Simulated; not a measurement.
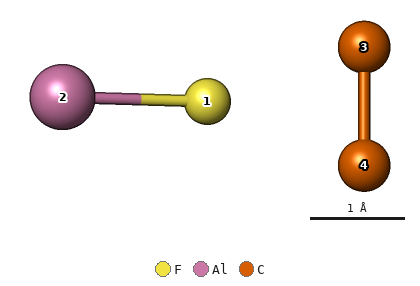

**Figure 1.** The structure as given in the input (ball-and-stick view, seen at a tilt; atoms are numbered from 1 in the order of the input). Sticks mark near contacts.

# Geometry relaxation of C2AlF (part 1 of 2)

- system: C2AlF
- method: RKS PBE-D4/def2-SVP

Figures and captions count atoms from 1; the log counts them from 0 in places.

### The program's output
```
Functional definition: PBE
  name "PBE"
  cite "Perdew, Burke & Ernzerhof, Phys. Rev. Lett. 77, 3865 (1996) doi:10.1103/PhysRevLett.77.3865"
  parent pbe
  parameter kappa = 0.804
  parameter beta = 0.06672455060314922
  exchange = pbe_x(kappa = kappa, mu = beta*pi^2/3)
  correlation = pbe_c(beta = beta)
657 factors; their error is unknown
mean field evaluation 1: about -11330.7586 eV, gradient 7.7e1 eV
mean field evaluation 2: about -10805.9765 eV, gradient 2.9e2 eV
mean field evaluation 4: about -11360.2825 eV, gradient 5.0e1 eV
mean field evaluation 8: about -11365.0159 eV, gradient 1.3e0 eV
mean field evaluation 16: about -11364.9749 eV, gradient 1.3e-1 eV
mean field -11364.97498442 eV, -417.6551272208 hartree, gradient 2.9e-5 eV, S^2 0.000000; 1 other end points of the search recorded, 0 dependent functions left out
the calculation of the forces begins
reference -11364.97501334 eV, -417.6551282834 hartree; 17, 17 occupied and 43, 43 virtual orbitals, 657 factors
relax step   1: F+E_penalty+E_count = -11365.07376462 eV  Δ(F+E_penalty+E_count) = +0.000e0 eV  max|allowed force component| = 5.466e0 eV/Å  Δτ_max = 0.0000 Å  (49 SCF iters, accepted)
these checks for a lower state are left out or cut short: starts, cluster_reference, orbital_swaps, neighbouring_geometries, increment
657 factors; their error is unknown
mean field evaluation 32: about -11365.3369 eV, gradient 2.0e-1 eV
mean field -11365.33732613 eV, -417.6684430330 hartree, gradient 2.2e-5 eV, S^2 0.000000; 0 other end points of the search recorded, 0 dependent functions left out
[... from here on the field's lines of each further geometry are left out, up to the last ...]
relax step   2: F+E_penalty+E_count = -11365.43487094 eV  Δ(F+E_penalty+E_count) = -3.611e-1 eV  max|allowed force component| = 2.026e0 eV/Å  Δτ_max = 0.0529 Å  (31 SCF iters, accepted)
relax step   3: F+E_penalty+E_count = -11365.54515425 eV  Δ(F+E_penalty+E_count) = -1.103e-1 eV  max|allowed force component| = 4.189e-1 eV/Å  Δτ_max = 0.0707 Å  (30 SCF iters, accepted)
relax step   4: F+E_penalty+E_count = -11365.55025001 eV  Δ(F+E_penalty+E_count) = -5.096e-3 eV  max|allowed force component| = 3.224e-2 eV/Å  Δτ_max = 0.0221 Å  (33 SCF iters, accepted)
relax step   5: F+E_penalty+E_count = -11365.55029280 eV  Δ(F+E_penalty+E_count) = -4.279e-5 eV  max|allowed force component| = 1.114e-3 eV/Å  Δτ_max = 0.0023 Å  (24 SCF iters, accepted)
relax step   6: F+E_penalty+E_count = -11365.55086913 eV  Δ(F+E_penalty+E_count) = -5.763e-4 eV  max|allowed force component| = 2.303e-2 eV/Å  Δτ_max = 0.0238 Å  (31 SCF iters, accepted)
relax step   7: F+E_penalty+E_count = -11365.55257097 eV  Δ(F+E_penalty+E_count) = -1.702e-3 eV  max|allowed force component| = 7.745e-2 eV/Å  Δτ_max = 0.0235 Å  (30 SCF iters, accepted)
relax step   8: F+E_penalty+E_count = -11365.55895793 eV  Δ(F+E_penalty+E_count) = -6.387e-3 eV  max|allowed force component| = 2.126e-1 eV/Å  Δτ_max = 0.0404 Å  (31 SCF iters, accepted)
relax step   9: F+E_penalty+E_count = -11365.57479292 eV  Δ(F+E_penalty+E_count) = -1.583e-2 eV  max|allowed force component| = 1.266e-1 eV/Å  Δτ_max = 0.0707 Å  (31 SCF iters, accepted)
relax step  10: F+E_penalty+E_count = -11365.61867960 eV  Δ(F+E_penalty+E_count) = -4.389e-2 eV  max|allowed force component| = 3.632e-1 eV/Å  Δτ_max = 0.0872 Å  (37 SCF iters, accepted)
relax step  11: F+E_penalty+E_count = -11365.66706038 eV  Δ(F+E_penalty+E_count) = -4.838e-2 eV  max|allowed force component| = 4.858e-1 eV/Å  Δτ_max = 0.0635 Å  (31 SCF iters, accepted)
relax step  12: F+E_penalty+E_count = -11365.75426930 eV  Δ(F+E_penalty+E_count) = -8.721e-2 eV  max|allowed force component| = 8.753e-1 eV/Å  Δτ_max = 0.0809 Å  (38 SCF iters, accepted)
relax step  13: F+E_penalty+E_count = -11365.91830700 eV  Δ(F+E_penalty+E_count) = -1.640e-1 eV  max|allowed force component| = 1.399e0 eV/Å  Δτ_max = 0.1137 Å  (39 SCF iters, accepted)
relax step  14: F+E_penalty+E_count = -11366.21546503 eV  Δ(F+E_penalty+E_count) = -2.972e-1 eV  max|allowed force component| = 1.753e0 eV/Å  Δτ_max = 0.1581 Å  (38 SCF iters, accepted)
relax step  15: F+E_penalty+E_count = -11366.63983642 eV  Δ(F+E_penalty+E_count) = -4.244e-1 eV  max|allowed force component| = 2.409e0 eV/Å  Δτ_max = 0.1946 Å  (38 SCF iters, accepted)
relax step  16: F+E_penalty+E_count = -11367.14196297 eV  Δ(F+E_penalty+E_count) = -5.021e-1 eV  max|allowed force component| = 2.153e0 eV/Å  Δτ_max = 0.1953 Å  (38 SCF iters, accepted)
relax step  17: F+E_penalty+E_count = -11367.53056060 eV  Δ(F+E_penalty+E_count) = -3.886e-1 eV  max|allowed force component| = 7.583e-1 eV/Å  Δτ_max = 0.1951 Å  (38 SCF iters, accepted)
relax step  18: F+E_penalty+E_count = -11367.80383756 eV  Δ(F+E_penalty+E_count) = -2.733e-1 eV  max|allowed force component| = 1.063e0 eV/Å  Δτ_max = 0.1937 Å  (36 SCF iters, accepted)
relax step  19: F+E_penalty+E_count = -11367.88405897 eV  Δ(F+E_penalty+E_count) = -8.022e-2 eV  max|allowed force component| = 4.223e0 eV/Å  Δτ_max = 0.1981 Å  (35 SCF iters, accepted)
relax step  20: F+E_penalty+E_count = -11368.10140538 eV  Δ(F+E_penalty+E_count) = -2.173e-1 eV  max|allowed force component| = 4.071e0 eV/Å  Δτ_max = 0.1699 Å  (36 SCF iters, accepted)
relax step  21: F+E_penalty+E_count = -11368.51444613 eV  Δ(F+E_penalty+E_count) = -4.130e-1 eV  max|allowed force component| = 3.551e0 eV/Å  Δτ_max = 0.2000 Å  (36 SCF iters, accepted)
relax step  22: F+E_penalty+E_count = -11369.09126660 eV  Δ(F+E_penalty+E_count) = -5.768e-1 eV  max|allowed force component| = 2.504e0 eV/Å  Δτ_max = 0.1942 Å  (35 SCF iters, accepted)
relax step  23: F+E_penalty+E_count = -11369.50794007 eV  Δ(F+E_penalty+E_count) = -4.167e-1 eV  max|allowed force component| = 1.135e0 eV/Å  Δτ_max = 0.1966 Å  (35 SCF iters, accepted)
relax step  24: F+E_penalty+E_count = -11369.71888553 eV  Δ(F+E_penalty+E_count) = -2.109e-1 eV  max|allowed force component| = 9.350e-1 eV/Å  Δτ_max = 0.1961 Å  (35 SCF iters, accepted)
relax step  25: F+E_penalty+E_count = -11369.83691552 eV  Δ(F+E_penalty+E_count) = -1.180e-1 eV  max|allowed force component| = 2.947e-1 eV/Å  Δτ_max = 0.1984 Å  (35 SCF iters, accepted)
relax step  26: F+E_penalty+E_count = -11369.80894514 eV  Δ(F+E_penalty+E_count) = +2.797e-2 eV  max|allowed force component| = 3.600e0 eV/Å  Δτ_max = 0.1954 Å  (35 SCF iters, rejected (line search))
relax step  27: F+E_penalty+E_count = -11369.88041114 eV  Δ(F+E_penalty+E_count) = -4.350e-2 eV  max|allowed force component| = 2.038e-1 eV/Å  Δτ_max = 0.0930 Å  (29 SCF iters, accepted)
relax step  28: F+E_penalty+E_count = -11369.91761306 eV  Δ(F+E_penalty+E_count) = -3.720e-2 eV  max|allowed force component| = 2.453e-1 eV/Å  Δτ_max = 0.0976 Å  (29 SCF iters, accepted)
relax step  29: F+E_penalty+E_count = -11369.97418626 eV  Δ(F+E_penalty+E_count) = -5.657e-2 eV  max|allowed force component| = 2.324e-1 eV/Å  Δτ_max = 0.1484 Å  (35 SCF iters, accepted)
relax step  30: F+E_penalty+E_count = -11370.01538111 eV  Δ(F+E_penalty+E_count) = -4.119e-2 eV  max|allowed force component| = 6.655e-1 eV/Å  Δτ_max = 0.1994 Å  (34 SCF iters, accepted)
relax step  31: F+E_penalty+E_count = -11370.06435363 eV  Δ(F+E_penalty+E_count) = -4.897e-2 eV  max|allowed force component| = 2.210e-1 eV/Å  Δτ_max = 0.1998 Å  (34 SCF iters, accepted)
relax step  32: F+E_penalty+E_count = -11370.07539515 eV  Δ(F+E_penalty+E_count) = -1.104e-2 eV  max|allowed force component| = 3.985e-2 eV/Å  Δτ_max = 0.1353 Å  (33 SCF iters, accepted)
the calculation of the forces begins
reference -11369.98996878 eV, -417.8394244967 hartree; 17, 17 occupied and 43, 43 virtual orbitals, 657 factors
relax step  33: F+E_penalty+E_count = -11370.07572811 eV  Δ(F+E_penalty+E_count) = -3.330e-4 eV  max|allowed force component| = 2.318e-2 eV/Å  Δτ_max = 0.0228 Å  (29 SCF iters, accepted)
657 factors; their error is unknown
mean field evaluation 288: about -11369.9899 eV, gradient 2.3e-4 eV
```

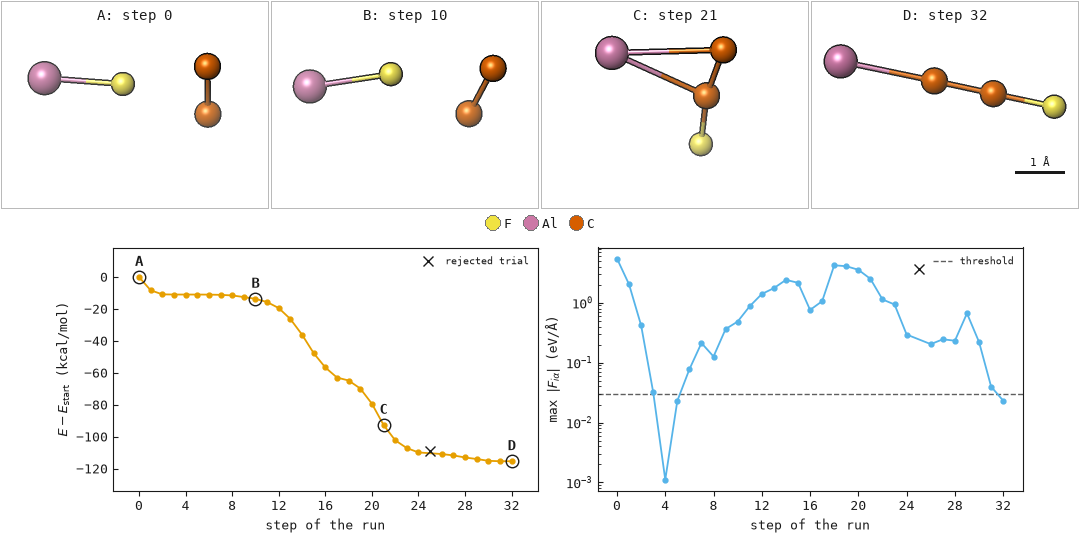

**Figure 2.** Frames of the relaxation (ball-and-stick view, seen at a tilt) above the curves, on which the letters mark them (the first geometry is step 0 here and step 1 in the log).

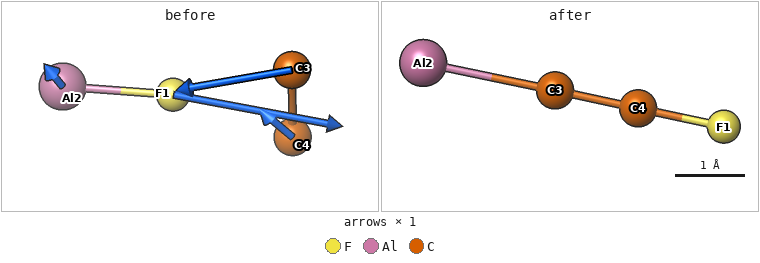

**Figure 3.** Before (left) and after (right) the relaxation, at one scale (ball-and-stick view, seen at a tilt). The blue arrows give the displacements, at true length. Over 32 geometry steps the energy falls by 115.3 kcal/mol. The largest force component goes from 5.5 to 0.023 eV/Å. The line search rejected the trial step at point 25 (counted from 0) and went back. The largest move after the best rigid fit is that of F1, 2.54 Å. By element the largest moves are F 2.54 Å, C 1.81 Å, Al 0.51 Å. Among the contacts that change: F1–Al2 1.624 → 4.489 Å, Al2–C3 3.440 → 1.968 Å, F1–C4 1.868 → 1.280 Å, C3–C4 1.268 → 1.241 Å. New bonds form: Al2–C3 (3.44 → 1.97 Å), F1–C4 (1.87 → 1.28 Å). Bonds break: F1–Al2 (1.62 → 4.49 Å). (Atoms are counted from 1 in the order of the input.)

```
mean field -11369.98994152 eV, -417.8394234950 hartree, gradient 1.8e-5 eV, S^2 0.000000; 1 other end points of the search recorded, 0 dependent functions left out
the calculation of the forces begins
reference -11369.98996878 eV, -417.8394244967 hartree; 17, 17 occupied and 43, 43 virtual orbitals, 657 factors
Total energy: -11370.07575537 eV, -417.8425770955 hartree
Atom 0 at    -0.331133     2.043310    -0.107011 Å, force    -0.004456     0.023181     0.002981 eV/Å
Atom 1 at     0.384912    -2.381970     0.131206 Å, force     0.000378    -0.000647    -0.001564 eV/Å
Atom 2 at     0.072685    -0.442629     0.017604 Å, force     0.001084    -0.015414     0.009190 eV/Å
Atom 3 at    -0.126454     0.781290    -0.041809 Å, force     0.002994    -0.007120    -0.010607 eV/Å
Dipole moment:    -0.026954     0.165631    -0.008016 e Å
```

### Trajectory as extended XYZ (Å, eV, eV/Å), 33 frames, from step=1 to step=33
```
4
Properties=species:S:1:pos:R:3:forces:R:3 step=1 energy=-11365.07376
F    -0.0758   -0.0401    0.4648    0.3860   0.2050  -2.3666
Al   -0.3363   -0.1783    2.0619   -0.5714  -0.3032   3.5031
C     0.0726    0.7284   -1.2316   -1.0747   5.4658  -0.2907
C     0.3395   -0.5100   -1.2951    1.2601  -5.3676  -0.8458
4
Properties=species:S:1:pos:R:3:forces:R:3 step=2 energy=-11365.43487
F    -0.0771   -0.0408    0.4729    0.2407   0.1278  -1.4756
Al   -0.3448   -0.1828    2.1139   -0.3304  -0.1754   2.0257
C     0.0712    0.7605   -1.2602   -0.2621   1.4481  -0.2021
C     0.3508   -0.5368   -1.3267    0.3518  -1.4006  -0.3480
4
Properties=species:S:1:pos:R:3:forces:R:3 step=3 energy=-11365.54515
F    -0.0781   -0.0413    0.4789    0.0542   0.0288  -0.3323
Al   -0.3562   -0.1889    2.1835   -0.0683  -0.0363   0.4189
C     0.0749    0.7753   -1.2974   -0.0261   0.1577  -0.0355
C     0.3594   -0.5451   -1.3650    0.0402  -0.1502  -0.0511
4
Properties=species:S:1:pos:R:3:forces:R:3 step=4 energy=-11365.55025
F    -0.0779   -0.0411    0.4774   -0.0029  -0.0015   0.0180
Al   -0.3597   -0.1908    2.2052    0.0053   0.0027  -0.0322
C     0.0762    0.7776   -1.3075   -0.0014   0.0008   0.0071
C     0.3614   -0.5457   -1.3751   -0.0009  -0.0020   0.0072
4
Properties=species:S:1:pos:R:3:forces:R:3 step=5 energy=-11365.55029
F    -0.0778   -0.0409    0.4768    0.0002   0.0002  -0.0011
Al   -0.3593   -0.1907    2.2030    0.0000  -0.0002   0.0003
C     0.0760    0.7775   -1.3062   -0.0003   0.0011   0.0002
C     0.3611   -0.5459   -1.3736    0.0001  -0.0011   0.0006
4
Properties=species:S:1:pos:R:3:forces:R:3 step=6 energy=-11365.55087
F    -0.0796   -0.0173    0.4785   -0.0018   0.0103   0.0057
Al   -0.3569   -0.2095    2.2018    0.0033  -0.0113  -0.0091
C     0.0786    0.7767   -1.3243    0.0072  -0.0220  -0.0166
C     0.3580   -0.5499   -1.3559   -0.0087   0.0230   0.0200
4
Properties=species:S:1:pos:R:3:forces:R:3 step=7 energy=-11365.55257
F    -0.0817    0.0060    0.4801   -0.0048   0.0183   0.0200
Al   -0.3543   -0.2284    2.2000    0.0080  -0.0210  -0.0273
C     0.0814    0.7758   -1.3429    0.0206  -0.0747  -0.0324
C     0.3546   -0.5534   -1.3372   -0.0238   0.0775   0.0397
```

The run behind this (4 atoms in its input) needed 38 s of wall time on 2 threads of Intel Xeon Platinum 8259CL. The command was `dft run in.yaml --threads 2 --pin off --events-out ev --progress --plain --max-ram 4352MiB`. The host was shared, so the time is rough. The program was a development build.
